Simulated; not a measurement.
# Preparing BiBrO (P4/nmm) as a host crystal, part 2 of 2

Aim: the runs on the perfect crystal BiBrO (P4/nmm) that a defect calculation needs first.

Plane-wave PAW DFT, PBEsol; single point of the host's primitive cell on a dense mesh (the session's first sound run).

So far: The starting structure; Primitive cell on a dense mesh; Self-consistent run; Defect free supercell relaxed from its symmetric sites.

## 5. Defect free supercell relaxed from displaced atoms

This step: plane-wave PAW DFT, PBEsol; relaxation of the defect-free supercell from random displacements, a test of the host's stability.

The input, pristine.rattled/input.yaml:

```yaml
crystal:
  lattice:
    - [7.8101504229, 0.0, 0.0]
    - [0.0, 7.8101504229, 0.0]
    - [0.0, 0.0, 8.3389977327]
  atoms:
    - { symbol: Bi, position: [0.0, 0.25, 0.849602579] }
    - { symbol: Bi, position: [0.25, 0.0, 0.150397421] }
    - { symbol: Br, position: [0.25, 0.0, 0.6641212579] }
    - { symbol: Br, position: [0.0, 0.25, 0.3358787421] }
    - { symbol: O, position: [0.0, 0.0, 0.0] }
    - { symbol: O, position: [0.25, 0.25, 0.0] }
    - { symbol: Bi, position: [0.0, 0.75, 0.849602579] }
    - { symbol: Bi, position: [0.25, 0.5, 0.150397421] }
    - { symbol: Br, position: [0.25, 0.5, 0.6641212579] }
    - { symbol: Br, position: [0.0, 0.75, 0.3358787421] }
    - { symbol: O, position: [0.0, 0.5, 0.0] }
    - { symbol: O, position: [0.25, 0.75, 0.0] }
    - { symbol: Bi, position: [0.5, 0.25, 0.849602579] }
    - { symbol: Bi, position: [0.75, 0.0, 0.150397421] }
    - { symbol: Br, position: [0.75, 0.0, 0.6641212579] }
    - { symbol: Br, position: [0.5, 0.25, 0.3358787421] }
    - { symbol: O, position: [0.5, 0.0, 0.0] }
    - { symbol: O, position: [0.75, 0.25, 0.0] }
    - { symbol: Bi, position: [0.5, 0.75, 0.849602579] }
    - { symbol: Bi, position: [0.75, 0.5, 0.150397421] }
    - { symbol: Br, position: [0.75, 0.5, 0.6641212579] }
    - { symbol: Br, position: [0.5, 0.75, 0.3358787421] }
    - { symbol: O, position: [0.5, 0.5, 0.0] }
    - { symbol: O, position: [0.75, 0.75, 0.0] }
basis:
  ecutwfc: 420
  xc_grid: 2
hamiltonian:
  xc: pbesol
kpoints:
  mp_grid: { grid: [1, 1, 1] }
scf:
  occupations: { method: fermi_dirac, width: 0.01 }
  max_iter: 80
output:
  forces: true
relax:
  f_tol: 0.01
  max_steps: 120
  random_displacement: { amplitude: 0.08, seed: 57 }
checkpoint:
  write: "../pristine.rattled.run"
  compress: false
  write_wavefunctions: false
  write_every: 100000
```

Command:

```
dft run input.yaml --threads 4 --pin off --max-ram 7536MiB --backend cpu --events-out ev --progress --plain --runs-dir out
```

Numbers of over 12 decimals in the logs are rounded to 6 here.

Log:

```text
[...]
Crystal: 24 atoms, lattice volume = 508.666 Å³
Basis set: ecut = 420 eV, 9907 PW (Γ), exchange–correlation on 108×108×120 points (8 copies of the dense FFT grid, shifted against one another)
Bands: 136, of which v1, the nominal top of the filled ones, is band 112 counted from 1 (111 counted from 0)
Symmetry: 1 space group operations
k-points: 1
[...]
SCF iter   1: F=—  HF=-124320.304346 eV  |F-HF|=—  |Δ(HF+E_count)|=         —  Δρ=8.82e-3  dr2=3.15e-1  ethr=1.77e-3  ⟨swp⟩=8.0  Hψ=590  notcnv=0
[...]
SCF iter   8: F=-124320.242005 eV  HF=-124320.242006 eV  |F-HF|=1.14e-6  |Δ(HF+E_count)|=   1.32e-6  Δρ=1.69e-5  dr2=1.47e-6  ethr=1.12e-9  ⟨swp⟩=6.0  Hψ=445  notcnv=0
SCF 1 converged in 8 iterations: F = -124320.242005 eV  dr2 = 1.47e-6
[...]
relax step   1: F+E_penalty+E_count = -124320.24200470 eV  Δ(F+E_penalty+E_count) = +0.000e0 eV  max|allowed force component| = 1.183e0 eV/Å  Δτ_max = 0.0000 Å  (8 SCF iters, dr2 threshold 2.50e-6 eV, accepted)
[...]
relax step   2: F+E_penalty+E_count = -124320.46055105 eV  Δ(F+E_penalty+E_count) = -2.185e-1 eV  max|allowed force component| = 7.746e-1 eV/Å  Δτ_max = 0.1168 Å  (7 SCF iters, dr2 threshold 8.74e-5 eV, accepted)
relax step   3: F+E_penalty+E_count = -124320.65949611 eV  Δ(F+E_penalty+E_count) = -1.989e-1 eV  max|allowed force component| = 3.642e-2 eV/Å  Δτ_max = 0.0865 Å  (6 SCF iters, dr2 threshold 3.75e-5 eV, accepted)
relax step   4: F+E_penalty+E_count = -124320.65949910 eV  Δ(F+E_penalty+E_count) = -2.986e-6 eV  max|allowed force component| = 3.673e-2 eV/Å  Δτ_max = 0.0000 Å  (5 SCF iters, accepted)
SCF iter   1: F=—  HF=-124320.660569 eV  |F-HF|=—  |Δ(HF+E_count)|=         —  Δρ=4.36e-4  dr2=8.09e-4  ethr=7.90e-6  ⟨swp⟩=4.0  Hψ=296  notcnv=0  defer=20
[...]
SCF iter   7: F=-124320.661257 eV  HF=-124320.661257 eV  |F-HF|=4.60e-8  |Δ(HF+E_count)|=   3.80e-9  Δρ=3.67e-6  dr2=6.89e-8  ethr=4.46e-11  ⟨swp⟩=6.0  Hψ=457  notcnv=0
SCF 5 converged in 7 iterations: F = -124320.661257 eV  dr2 = 6.89e-8
relax step   5: F+E_penalty+E_count = -124320.66125728 eV  Δ(F+E_penalty+E_count) = -1.758e-3 eV  max|allowed force component| = 6.735e-3 eV/Å  Δτ_max = 0.0219 Å  (7 SCF iters, accepted)
SCF converged after 7 iterations
Free energy (F): -124320.661257 eV
[...]
Internal energy: -124320.661257 eV  (E = F + TS)
E sigma→0 (E₀):  -124320.661257 eV
Fermi energy:    8.168637 eV
[...]
--- Forces (eV/Å), atoms counted from 1 ---
  atom   1  Bi     0.00026502     0.00003049    -0.00271317
  atom   2  Bi    -0.00010525     0.00101897     0.00095173
  atom   3  Br    -0.00017961     0.00063096     0.00673496
  atom   4  Br    -0.00031392    -0.00093371    -0.00329127
  atom   5  O     -0.00119410    -0.00058340    -0.00083516
  atom   6  O      0.00026882     0.00023370     0.00062643
  atom   7  Bi     0.00041050     0.00136137    -0.00264869
  atom   8  Bi    -0.00019656    -0.00008494     0.00251639
  atom   9  Br    -0.00084086     0.00038942     0.00510581
  atom  10  Br     0.00086895    -0.00173503    -0.00630684
  atom  11  O      0.00001965     0.00011264    -0.00046843
  atom  12  O      0.00015231    -0.00097889     0.00079265
  atom  13  Bi     0.00021187     0.00064621    -0.00330788
  atom  14  Bi     0.00112551     0.00021021     0.00205377
  atom  15  Br    -0.00073772     0.00016603     0.00503996
  atom  16  Br     0.00072998    -0.00085337    -0.00541218
  atom  17  O     -0.00039303    -0.00052079     0.00118454
  atom  18  O      0.00038830    -0.00016707    -0.00031382
  atom  19  Bi    -0.00006458     0.00126473    -0.00208516
  atom  20  Bi     0.00013339     0.00020761     0.00176034
  atom  21  Br     0.00027065     0.00005909     0.00514728
  atom  22  Br    -0.00061822    -0.00058611    -0.00514088
  atom  23  O     -0.00012241     0.00014097     0.00000872
  atom  24  O     -0.00004396     0.00005099     0.00059625
  max |Σ_I F_I| component: 8.01e-5 eV/Å
--- Relaxed structure (5 steps of the walk, 5 accepted, 0 SCFs on fresh bases) ---
  F+E_penalty+E_count = -124320.66125728 eV   max|allowed force component| = 6.735e-3 eV/Å
  atoms:
    - { symbol: Bi, position: [0.001093, 0.250852, 0.854872] }
    - { symbol: Bi, position: [0.251112, 0.000829, 0.151031] }
    - { symbol: Br, position: [0.251134, 0.000858, 0.666870] }
    - { symbol: Br, position: [0.001124, 0.251022, 0.338700] }
    - { symbol: O, position: [0.001128, 0.000876, 0.002948] }
    - { symbol: O, position: [0.251119, 0.250880, 0.002927] }
    - { symbol: Bi, position: [0.001099, 0.750863, 0.854821] }
    - { symbol: Bi, position: [0.251116, 0.500868, 0.150988] }
    - { symbol: Br, position: [0.251162, 0.500867, 0.666993] }
    - { symbol: Br, position: [0.001055, 0.751058, 0.338925] }
    - { symbol: O, position: [0.001110, 0.500899, 0.002930] }
    - { symbol: O, position: [0.251116, 0.750910, 0.002889] }
    - { symbol: Bi, position: [0.501086, 0.250848, 0.854836] }
    - { symbol: Bi, position: [0.751070, 0.000838, 0.150995] }
    - { symbol: Br, position: [0.751191, 0.000902, 0.667001] }
    - { symbol: Br, position: [0.501068, 0.250999, 0.338863] }
    - { symbol: O, position: [0.501101, 0.000873, 0.002882] }
    - { symbol: O, position: [0.751091, 0.250898, 0.002928] }
    - { symbol: Bi, position: [0.501090, 0.750847, 0.854784] }
    - { symbol: Bi, position: [0.751098, 0.500873, 0.151006] }
    - { symbol: Br, position: [0.751125, 0.500884, 0.666990] }
    - { symbol: Br, position: [0.501154, 0.750982, 0.338881] }
    - { symbol: O, position: [0.501103, 0.500889, 0.002904] }
    - { symbol: O, position: [0.751105, 0.750891, 0.002888] }
```

The job ended after 6.4 s (4 threads of Intel Xeon Platinum 8488C (Sapphire Rapids), shared host; peak memory 0.65 GiB; 21 s of CPU time).

Relaxation path:

```
step  energy less that of the first step (eV)  largest force component (eV/Å)
   1                                   0.0000                          1.1827
   2                                  -0.2185                          0.7746
   3                                  -0.4175                          0.0364
   4                                  -0.4175                          0.0367
   5                                  -0.4193                          0.0067
```

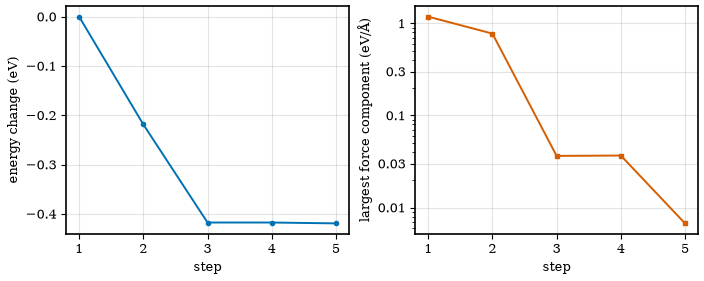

Energy and largest force along the relaxation.

The atoms that moved most (Å, from the sites as typed, ahead of the random displacement, the mean shift of all atoms taken out):

```
atom     dx      dy      dz  length
 Bi1  0.000   0.000   0.020   0.020
Bi13  0.000   0.000   0.019   0.019
 Bi8  0.000   0.000  -0.019   0.019
Bi14  0.000   0.000  -0.019   0.019
 Bi7  0.000   0.000   0.019   0.019
Bi20  0.000   0.000  -0.019   0.019
 Bi2  0.000  -0.001  -0.019   0.019
Bi19  0.000   0.000   0.019   0.019
```

Final coordinates:

```xyz
24
Lattice="7.8102 0.0000 0.0000 0.0000 7.8102 0.0000 0.0000 0.0000 8.3390" Properties=species:S:1:pos:R:3 pbc="T T T"
Bi    0.0085    1.9592    7.1288
Bi    1.9612    0.0065    1.2594
Br    1.9614    0.0067    5.5610
Br    0.0088    1.9605    2.8244
O     0.0088    0.0068    0.0246
O     1.9613    1.9594    0.0244
Bi    0.0086    5.8644    7.1284
Bi    1.9613    3.9119    1.2591
Br    1.9616    3.9118    5.5621
Br    0.0082    5.8659    2.8263
O     0.0087    3.9121    0.0244
O     1.9613    5.8647    0.0241
Bi    3.9136    1.9592    7.1285
Bi    5.8660    0.0065    1.2591
Br    5.8669    0.0070    5.5621
Br    3.9134    1.9603    2.8258
O     3.9137    0.0068    0.0240
O     5.8661    1.9595    0.0244
Bi    3.9136    5.8642    7.1280
Bi    5.8662    3.9119    1.2592
Br    5.8664    3.9120    5.5620
Br    3.9141    5.8653    2.8259
O     3.9137    3.9120    0.0242
O     5.8662    5.8646    0.0241
```

The relaxation ends 17 meV an atom lower than the displaced start, with a largest force component of 0.0067 eV/Å.

## 6. Summary of results

```
supercell relaxed in its symmetry less the displaced and relaxed one : 0.000 eV
energy an atom at the zone centre alone less that on the dense mesh  : 0.072 eV
```

In words: Step 4: First to last step the energy falls by 0.027 eV; the largest move, 0.020 Å, is that of Bi2 and 7 other atoms alike. Step 5: The energy fell by 0.419 eV from the randomly displaced start; against the sites as typed, Bi1 ends farthest off, by 0.02 Å, once the mean shift is taken out. The displaced cell ends within 0.01 eV of the symmetric one relaxed in its symmetry, so no lower structure shows in this supercell. All at zero temperature.

[Logs are printed without paths, hosts, clocks, repeated set-up lines and the standing remarks that a program may print on its own settings, such as how far it seeks lower states.]

[Hosts, paths, dates, database ids (printed as entryN), source tags and the programs' standing remarks are cut or masked in the printed files.]

[Runs of the host that timed out are not shown.]

[For some hosts the program warned that the k-mesh of the response run may be too coarse for force constants and the static dielectric constant; such warnings are not always shown.]

[The program warned that the k-mesh of a response run behind this text may be too coarse: force constants, and the static dielectric constant and all else formed from them, are not shown converged.]
